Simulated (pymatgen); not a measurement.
# NaTiS₂ with part of its Ti replaced by Hf

NaTiS₂ (space group P3̄m1, No. 164), with a = 3.557 Å and c = 6.721 Å (computed by DFT). Kinematic patterns for Cu Kα radiation (1.5418 Å), with 5 %, 20 % and 40 % of the Ti atoms replaced at random by Hf. Each pattern is scaled to its strongest line.

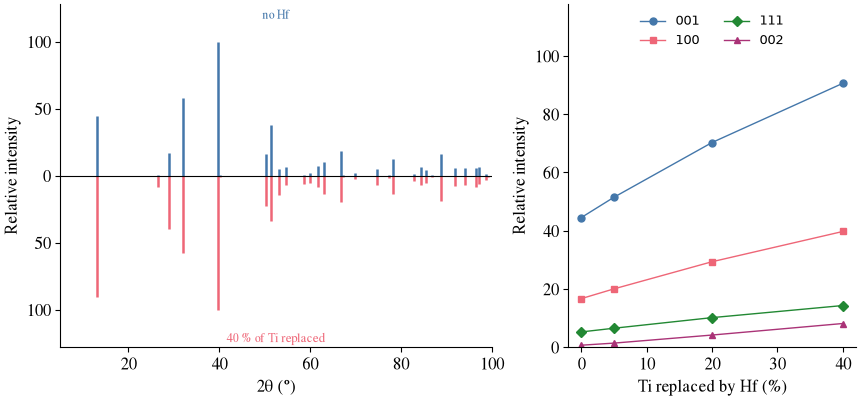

(001) at 13.17° changes most, from 45 % of the strongest line to 91 %. Hf has 72 electrons, Ti 22, so the site scatters X-rays more strongly, and lines in which it adds to or cancels the other atoms grow or fade. The cell was kept fixed, so the lines stay where they are; in a real solid solution the lattice constants would change too and shift them. The run says nothing on whether this crystal structure is the stable one.

What the underlying runs cost (pymatgen, X-ray powder pattern, NaTiS2): 4 runs, 1.4 to 1.6 s each, on 1 thread of Arm Neoverse V1, shared host.
